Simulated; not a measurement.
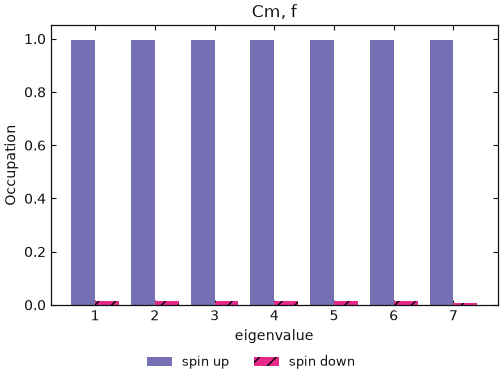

Figure made from data computed with an electronic-structure code.

Eigenvalues of the local occupation matrix of the f shell (Löwdin-orthogonalised atomic projectors).

Input of the run:

```
crystal:
  lattice:
    - [3.793188, 3.793188, 7.58637599]
    - [7.58637599, 3.793188, 3.793188]
    - [3.793188, 7.58637599, 3.793188]
  atoms:
    - { symbol: Ir, position: [0.3125, 0.3125, 0.3125], spin: 1.0 }
    - { symbol: Ir, position: [0.8125, 0.8125, 0.8125], spin: 1.0 }
    - { symbol: Ir, position: [0.0625, 0.5625, 0.0625], spin: 1.0 }
    - { symbol: Ir, position: [0.5625, 0.0625, 0.5625], spin: 1.0 }
    - { symbol: Ir, position: [0.0625, 0.5625, 0.5625], spin: 1.0 }
    - { symbol: Ir, position: [0.5625, 0.0625, 0.0625], spin: 1.0 }
    - { symbol: Ir, position: [0.0625, 0.0625, 0.5625], spin: 1.0 }
    - { symbol: Ir, position: [0.5625, 0.5625, 0.0625], spin: 1.0 }
    - { symbol: Cm, position: [0.0, 0.0, 0.0], spin: 7.0 }
    - { symbol: Cm, position: [0.5, 0.5, 0.5], spin: 7.0 }
    - { symbol: Cm, position: [0.125, 0.125, 0.125], spin: 7.0 }
    - { symbol: Cm, position: [0.625, 0.625, 0.625], spin: 7.0 }
kpoints:
  mp_grid: { grid: [4, 4, 4], shift: [0, 0, 0] }
  band_path:
    path:
      - [0.0, 0.0, 0.0]
      - [0.5, 0.5, 1.0]
      - [0.875, 0.875, 1.25]
      - [0.75, 1.125, 1.125]
      - [0.0, 0.0, 0.0]
      - [1.0, 1.0, 1.0]
      - [0.75, 1.0, 1.25]
      - [0.5, 0.5, 1.0]
    npoints: 8
magnetization:
  spin_polarized: true
scf:
  occupations: { method: fermi_dirac, width: 0.017 }
  lower_state_search: "off"
  max_iter: 200
hamiltonian:
  pseudopotentials: { kind: paw }
  xc: r2scan
  hubbard:
    projectors: all-electron-ortho-atomic
    sites: [{ species: Cm, l: f, u_eff: 4.64 }]
basis:
  ecutwfc: 500
  fft_grid_basis: typed
output:
  forces: true
  stress: true
  eigenvalues: true
  bader: true
  populations: true
  elf: true
  write_potential: true
  volumetric_format: npy
  dos:
    e_range: [-12, 8]
    de: 0.05
    projected: { site_lists: { Cm: [Cm], Ir: [Ir] } }
checkpoint:
  read: saved_state
```

### How many states of the shell are filled, counting eigenvalues over 0.6?

Counting eigenvalues over 0.6 as filled, Cm has 7 filled f states (f⁷), 7 up and 0 down; the eigenvalues sum to 7.1.

The run may have settled in a state above the lowest, so this need not be the ground state. Spin-orbit coupling is left out, which matters for Cm and Ir.

Time and hardware: the run behind this (12 atoms in its input) took 4.1 min of wall time on 2 threads (processor not recorded). The program was a development build.
